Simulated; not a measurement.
# Cu3Pd: from the listed structure to its properties, part 3 of 4

Aim: for Cu3Pd, relax cell and atoms, see whether it has a gap, which orbitals make up the states near it and how charge is shared and fit an equation of state.

DFT r2SCAN, scalar-relativistic, plane waves, PAW. The steps go on from the part before.

## Step 4: Electronic structure at the relaxed geometry

Contents of input.yaml:

```yaml
crystal:
  lattice:
    - [3.6725175388, 0.0, 0.0]
    - [0.0, 3.6725175388, 0.0]
    - [0.0, 0.0, 3.6725175388]
  atoms:
    - { symbol: Cu, position: [0.0, 0.5, 0.5] }
    - { symbol: Cu, position: [0.5, 0.0, 0.5] }
    - { symbol: Cu, position: [0.5, 0.5, 0.0] }
    - { symbol: Pd, position: [0.0, 0.0, 0.0] }
basis:
  ecutwfc: 500
kpoints:
  mp_grid: { grid: [12, 12, 12] }
  band_path:
    path:
      - [[0.0, 0.0, 0.0], [0.0, 0.5, 0.0], [0.5, 0.5, 0.0], [0.0, 0.0, 0.0], [0.5, 0.5, 0.5], [0.0, 0.5, 0.0]]
      - [[0.5, 0.5, 0.5], [0.5, 0.5, 0.0]]
    npoints: 14
hamiltonian:
  xc: r2scan
scf:
  occupations: { method: gaussian, width: 0.1 }
  n_extra_bands: 10
output:
  forces: true
  stress: true
  eigenvalues: true
  populations: true
  dos: { projected: true, de: 0.02, nscf_kmesh: { grid: [18, 18, 18] } }
  bader: true
  write_density: true
  write_potential: true
  elf: true
  volumetric_format: npy
```

The run is started by

```
$ dft run input.yaml --threads 1 --pin off --max-ram 2560MiB --backend cpu --events-out ev --progress --plain --runs-dir out
```

The program printed:

```text
Warning: RAYON_NUM_THREADS=1 ignored (pool sized by the plan → 1); use --threads N
scf.n_extra_bands = 10 over 38 filled bands (N_el = 75.0): the run solves 48 bands
Engine: dft, x86_64-unknown-linux-gnu
Pseudopotentials: kind: paw
Pseudopotential: Cu, paw, valence charge 19, recommended cutoff 500 eV (meta_gga), Cu.paw
Pseudopotential: Pd, paw, valence charge 18, recommended cutoff 500 eV (meta_gga), Pd.paw
Functional definition: r2SCAN
  parameter k0 = 0.174
  parameter k1 = 0.065
  parameter a1 = 4.9479
  exchange = r2scan_x(k0 = k0, k1 = k1, a1 = a1)
  correlation = r2scan_c
Crystal: 4 atoms, lattice volume = 49.533 Å³
Basis set: ecut = 500 eV, 1237 PW (Γ), exchange–correlation on 108×108×108 points (64 copies of the dense FFT grid, shifted against one another)
Bands: 48, of which v1, the nominal top of the filled ones, is band 38 counted from 1 (37 counted from 0)
Symmetry: 48 space group operations
Space group: Pm-3m (ITA 221), of the structure as read, at distance tolerance 3.7e-5 Å
k-points: 84 of 1728
Non-local potential: Cu, projectors of the file, l = 0: 3, l = 1: 2, l = 2: 3, l = 3: 1
Non-local potential: Pd, projectors of the file, l = 0: 2, l = 1: 2, l = 2: 2, l = 3: 1
PAW form: soft (Blöchl's): semilocal exchange-correlation on the pseudo side does not see the compensation charge
PAW frozen core: Cu, regenerated for the run's functional (the file was generated under x = pbe(κ = 0.804, μ = 0.2195149727645171), c = pbe(β = 0.06672455060314922))
PAW frozen core: Pd, regenerated for the run's functional (the file was generated under x = pbe(κ = 0.804, μ = 0.2195149727645171), c = pbe(β = 0.06672455060314922))
PAW one-centre angular grid: Cu, 590 points (default); XC on 160 Gauss nodes
PAW one-centre angular grid: Pd, 590 points (default); XC on 160 Gauss nodes
Initial density: superposition of atomic densities (neutral atoms: chi_scale 0, normalization atom), corrected by the library's trained network
Initial wavefunctions: pseudopotential atomic-orbital guess
Functional: x = r2scan, c = r2scan; τ floored in thin density (d = 2e-4 eV/Å³)
SCF iter   1: F=—  HF=-26879.931893 eV  |F-HF|=—  |Δ(HF+E_count)|=         —  Δρ=4.04e-2  dr2=4.50e-1  dr2_τ=1.02e-2  ethr=1.77e-3  ⟨swp⟩=5.6  Hψ=15238  notcnv=0  defer=74
preconditioner: auto → Kerker (q_TF=auto, 2.924 Å⁻¹)  [metal: Δε(μ)=0.013 eV  Ē_g=12.681 eV  σ=0.100 eV  W_gap=0.07  n_scr=18 (ndim 8)  ℏωp=34.6 eV  f_vac=0.000  D(μ)=1.24/eV (n_scr^D=6)]
SCF iter   2: F=—  HF=-26879.907641 eV  |F-HF|=—  |Δ(HF+E_count)|=   2.43e-2  Δρ=1.79e-2  dr2=9.81e-2  dr2_τ=6.17e-3  ethr=5.99e-4  ⟨swp⟩=2.0  Hψ=6815  notcnv=0  defer=350
SCF iter   3: F=—  HF=-26879.872140 eV  |F-HF|=—  |Δ(HF+E_count)|=   3.55e-2  Δρ=1.09e-2  dr2=3.62e-2  dr2_τ=8.09e-4  ethr=1.31e-4  ⟨swp⟩=2.1  Hψ=6241  notcnv=0  defer=350
SCF iter   4: F=—  HF=-26879.865451 eV  |F-HF|=—  |Δ(HF+E_count)|=   6.69e-3  Δρ=3.14e-3  dr2=4.25e-3  dr2_τ=2.27e-4  ethr=4.82e-5  ⟨swp⟩=1.0  Hψ=4617  notcnv=0  defer=350
SCF iter   5: F=—  HF=-26879.864773 eV  |F-HF|=—  |Δ(HF+E_count)|=   6.78e-4  Δρ=1.19e-3  dr2=4.88e-4  dr2_τ=1.17e-5  ethr=5.66e-6  ⟨swp⟩=2.0  Hψ=4607  notcnv=0  defer=350
SCF iter   6: F=—  HF=-26879.865317 eV  |F-HF|=—  |Δ(HF+E_count)|=   5.44e-4  Δρ=3.26e-4  dr2=3.29e-5  dr2_τ=2.02e-6  ethr=6.50e-7  ⟨swp⟩=2.0  Hψ=6714  notcnv=0  defer=350
SCF iter   7: F=—  HF=-26879.865322 eV  |F-HF|=—  |Δ(HF+E_count)|=   4.55e-6  Δρ=9.99e-5  dr2=4.42e-6  dr2_τ=2.07e-7  ethr=4.38e-8  ⟨swp⟩=2.0  Hψ=5740  notcnv=0  defer=350
SCF iter   8: F=—  HF=-26879.865326 eV  |F-HF|=—  |Δ(HF+E_count)|=   3.83e-6  Δρ=2.60e-5  dr2=2.99e-7  dr2_τ=5.98e-9  ethr=5.90e-9  ⟨swp⟩=2.0  Hψ=6551  notcnv=0  defer=350
SCF iter   9: F=-26879.865326 eV  HF=-26879.865326 eV  |F-HF|=1.17e-8  |Δ(HF+E_count)|=   3.69e-7  Δρ=8.15e-6  dr2=2.67e-8  dr2_τ=4.73e-10  ethr=1.33e-10  ⟨swp⟩=12.3  Hψ=28335  notcnv=0
SCF 1 converged in 9 iterations: F = -26879.865326 eV  dr2 = 2.67e-8
NSCF: frozen V_eff on 86 k-points
NSCF: frozen V_eff on 220 k-points
SCF converged after 9 iterations
Free energy (F): -26879.865326 eV
Harris-Foulkes:  -26879.865326 eV  (|F-HF|=1.17e-8)
Internal energy: -26879.858773 eV  (E = F + TS)
E sigma→0 (E₀):  -26879.862050 eV
Entropy (-TS):   -0.006553 eV (-1.638 meV/atom)
Fermi energy:    17.627159 eV
--- Per-component energies (eV) ---
  E_band       = -1272.242264
  E_kinetic    = 1416.508614
  E_local      = -13970.515547  (includes V_loc(G=0)·N_el)
  E_nonlocal   = 1409.265019
  E_hartree    = 6133.015801
  E_xc         = -411.623838
  E_vxc        = -606.345709  (∫ρ·V_xc dr)
  E_paw        = -8811.848409  (= ΣΔE_a)
  E_vpaw       = -1831.160126  (= ΣTr[D̂ρ^β])
  E_aug_tail   = 0.000473  (compensation charges beyond the density's cutoff)
  E_vtau       = 43.961229  (kinetic-family band-sum trace: ∫τ·v_τ [+ j·A + Jᵃ·Aᵃ] dr)
  E_ewald      = -12643.305476
  E_core_change = -1.355411  (= ΣΔE_core)
  E_smearing   = -0.006553  (= −TS)
  E_closure    = 0.000000  (closes the sum)
  Σ components = -26879.865326   (vs F -26879.865326, Δ=0.00e0)
--- Forces (eV/Å), atoms counted from 1 ---
  atom   1  Cu     0.00000000    -0.00000000     0.00000000
  atom   2  Cu     0.00000000    -0.00000000     0.00000000
  atom   3  Cu    -0.00000000     0.00000000    -0.00000000
  atom   4  Pd    -0.00000000    -0.00000000    -0.00000000
  max |Σ_I F_I| component: 8.20e-29 eV/Å
--- Stress (GPa, compression-positive) ---
       -0.041679      -0.000000       0.000000
       -0.000000      -0.041679      -0.000000
        0.000000       0.000000      -0.041679
  P = ⅓ Tr σ = -0.0417 GPa (-0.417 kbar)
--- Band table (eV; the first three rows and the last of 84) ---
  k-point 0: bands = ["-98.4034", "-98.3924", "-98.3924", "-69.0065", "-54.2703", "-54.2703", "-54.2703", "-54.2087", "-54.2087", "-54.2087", "-54.1994", "-54.1994", "-54.1994", "-33.9117", "-33.9117", "-33.9117", "8.6599", "12.2167", "12.2167", "12.9922", "12.9922", "12.9922", "13.1416", "14.8206", "14.8206", "14.8206", "15.7248", "15.7248", "16.2110", "16.3669", "16.3669", "16.3669", "16.6921", "16.6921", "17.1607", "17.1607", "17.1607", "19.8524", "19.8524", "19.8524", "26.3381", "26.4835", "26.4835", "30.4169", "30.4169", "30.4169", "32.8008", "32.8008"]
  k-point 1: bands = ["-98.4033", "-98.3926", "-98.3924", "-69.0065", "-54.2698", "-54.2698", "-54.2694", "-54.2089", "-54.2089", "-54.2088", "-54.2003", "-54.1997", "-54.1997", "-33.9124", "-33.9118", "-33.9118", "8.7488", "12.2550", "12.2583", "13.0180", "13.0223", "13.0223", "13.1675", "14.7909", "14.8433", "14.8433", "15.6999", "15.7336", "16.1882", "16.2750", "16.2750", "16.3669", "16.6463", "16.6648", "16.9998", "16.9998", "17.1589", "19.3892", "20.1357", "20.1357", "26.3961", "26.4728", "27.0510", "30.2147", "30.3307", "30.3307", "32.3970", "32.5459"]
  k-point 2: bands = ["-98.4028", "-98.3931", "-98.3924", "-69.0064", "-54.2684", "-54.2684", "-54.2668", "-54.2094", "-54.2094", "-54.2088", "-54.2030", "-54.2006", "-54.2006", "-33.9141", "-33.9118", "-33.9118", "9.0124", "12.3509", "12.3772", "13.0935", "13.1124", "13.1124", "13.2442", "14.7045", "14.9109", "14.9109", "15.6281", "15.7586", "15.9899", "15.9899", "16.1174", "16.3671", "16.5075", "16.5923", "16.6913", "16.6913", "17.1542", "18.3637", "20.8283", "20.8283", "26.4318", "26.4420", "28.5363", "29.7339", "29.8243", "29.8243", "31.4928", "32.4011"]
  k-point 83: bands = ["-98.3961", "-98.3961", "-98.3961", "-69.0057", "-54.3043", "-54.2396", "-54.2396", "-54.2396", "-54.2268", "-54.2268", "-54.1873", "-54.1873", "-54.1873", "-33.9182", "-33.9182", "-33.9182", "12.0978", "12.0978", "12.0978", "13.1989", "14.5722", "14.5722", "14.7550", "14.7550", "14.7550", "14.8481", "14.8481", "14.8481", "16.2291", "16.2291", "16.2291", "16.6567", "16.6567", "16.6567", "16.7709", "16.8019", "16.8019", "17.5250", "17.5250", "17.5250", "22.8670", "22.8670", "22.8670", "23.5720", "37.9925", "37.9925", "37.9925", "38.4411"]
--- Löwdin populations: 4 sites ---
  site symbol       q [e]
     0     Cu     18.9118
     1     Cu     18.9118
     2     Cu     18.9118
     3     Pd     17.5427
  spilling = 0.009624 (of n_electrons = 75.000000)
--- Bader charges: 4 sites ---
  site symbol  charge [e]  shift [e]
     0     Cu      0.1333     0.0020
     1     Cu      0.1333     0.0020
     2     Cu      0.1333     0.0020
     3     Pd     -0.3998     0.0059
  estimated error of the sums over rays = 4.3e-4 e
```

Wall time 3.1 min (1 thread of Intel Xeon at 2.50GHz (Skylake/Cascade Lake), shared host); peak memory 0.69 GiB.

By site:

```
atom  Löwdin electrons  Bader charge (e)  Bader volume (Å³)
 Cu1             18.91             +0.13               11.3
 Cu2             18.91             +0.13               11.3
 Cu3             18.91             +0.13               11.3
 Pd4             17.54             -0.40               15.6
```

The Löwdin counts miss 0.72 of the 75 electrons, which the atomic orbitals do not span, so they are no charges.

bands.tsv at the labelled points (eV, zero at the Fermi level; the bands nearest the Fermi level):

```tsv
point	band 34	band 35	band 36	band 37	band 38	band 39	band 40	band 41
Γ	-0.94	-0.47	-0.47	-0.47	2.23	2.23	2.23	8.71
X	-1.71	-1.63	-1.31	-1.26	-0.49	7.38	7.38	7.54
M	-1.95	-1.70	-1.70	0.06	0.06	1.18	1.28	9.74
Γ	-0.94	-0.47	-0.47	-0.47	2.23	2.23	2.23	8.71
R	-0.97	-0.86	-0.82	-0.82	-0.10	-0.10	-0.10	5.24
X	-1.71	-1.63	-1.31	-1.26	-0.49	7.38	7.38	7.54
R	-0.97	-0.86	-0.82	-0.82	-0.10	-0.10	-0.10	5.24
M	-1.95	-1.70	-1.70	0.06	0.06	1.18	1.28	9.74
```

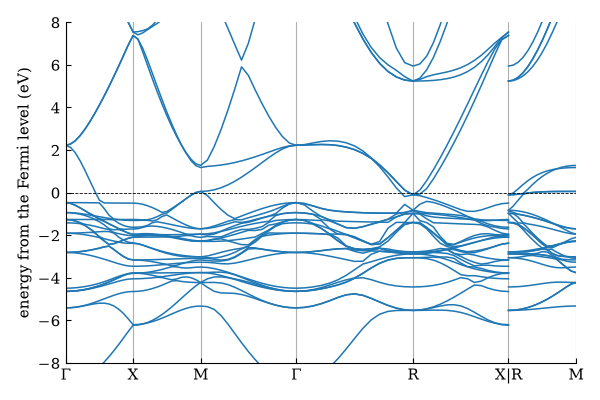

Bands along the path. Deeper bands lie below the window drawn.

Counts of states by energy window (eV from the Fermi level), total and by projection:

```
from  to  total  Cu 4s  Cu 3d  Pd 4d
  -8  -7   0.39   0.36   0.01   0.01
  -7  -6   0.69   0.55   0.05   0.06
  -6  -5   2.35   0.79   0.68   0.83
  -5  -4   5.96   0.36   3.13   2.35
  -4  -3   7.32   0.16   5.24   1.78
  -3  -2  12.63   0.26  10.94   1.24
  -2  -1  10.63   0.18   7.95   2.41
  -1   0   2.87   0.42   1.44   0.87
   0   1   0.89   0.36   0.20   0.10
   1   2   1.05   0.28   0.11   0.12
   2   3   1.04   0.23   0.07   0.07
   3   4   0.85   0.14   0.04   0.03
   4   5   0.65   0.08   0.02   0.02
   5   6   0.90   0.32   0.02   0.03
```

Below -8 eV lie 32 or so more states.

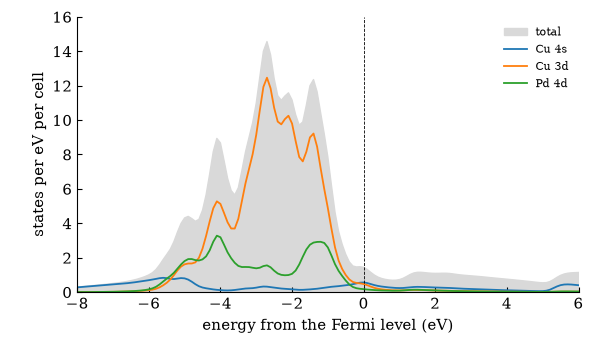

Total and projected density of states, smoothed over about 0.40 eV.

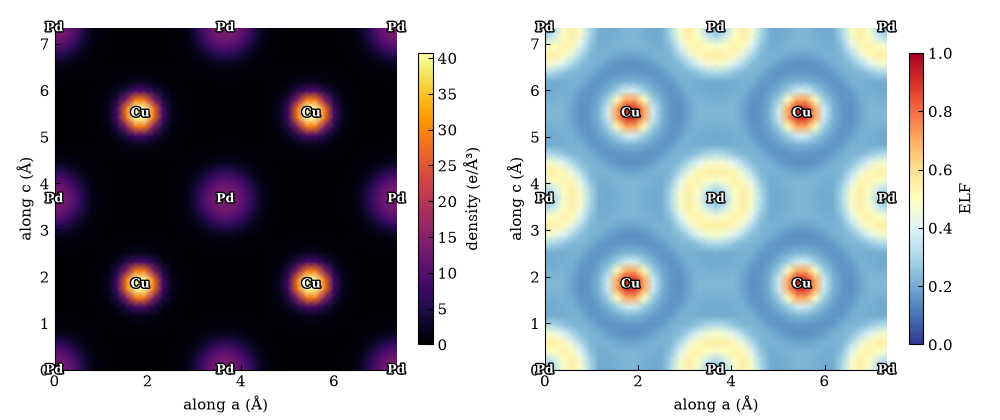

Density (left) and ELF (right) in a lattice plane of the grid's cell (edges 3.67 and 3.67 Å, at 0.000 of the third edge), which holds Cu and Pd. Only atoms in the plane are labelled; the density scale stops at 40.71 e/Å³. Both are smooth fields of the valence electrons: close to the nuclei they are not physical.

## Step 5: The same system, input altered

Contents of input.yaml:

```yaml
crystal:
  lattice:
    - [3.6725175388, 0.0, 0.0]
    - [0.0, 3.6725175388, 0.0]
    - [0.0, 0.0, 3.6725175388]
  atoms:
    - { symbol: Cu, position: [0.0, 0.5, 0.5] }
    - { symbol: Cu, position: [0.5, 0.0, 0.5] }
    - { symbol: Cu, position: [0.5, 0.5, 0.0] }
    - { symbol: Pd, position: [0.0, 0.0, 0.0] }
basis:
  ecutwfc: 500
kpoints:
  mp_grid: { grid: [12, 12, 12] }
hamiltonian:
  xc: r2scan
scf:
  occupations: { method: gaussian, width: 0.1 }
  max_iter: 60
output:
  forces: true
  eigenvalues: true
  stress: true
accuracy: [1, 2]
```

The run is started by

```
$ dft run input.yaml --threads 1 --pin off --max-ram 2560MiB --backend cpu --events-out ev --progress --plain --runs-dir out
```

The program printed:

```text
Error: YAML parse error: error: line 24 column 11: expected string scalar
  --> <input>:24:11
   |
22 |   eigenvalues: true
23 |   stress: true
24 | accuracy: [1, 2]
   |           ^ expected string scalar
```

Wall time 0.18 s (1 thread of Intel Xeon at 2.50GHz (Skylake/Cascade Lake), shared host); peak memory 0.027 GiB.

## Step 6: Diagnosis

The program refused the input before any cycle. It says: «line 24 column 11: expected string scalar»

The suspect setting: accuracy is [1, 2]. The key wants another kind of value (number, word, list or true/false) than the one typed.

What to do: delete accuracy (the default then holds).

[end of part 3 of 4]
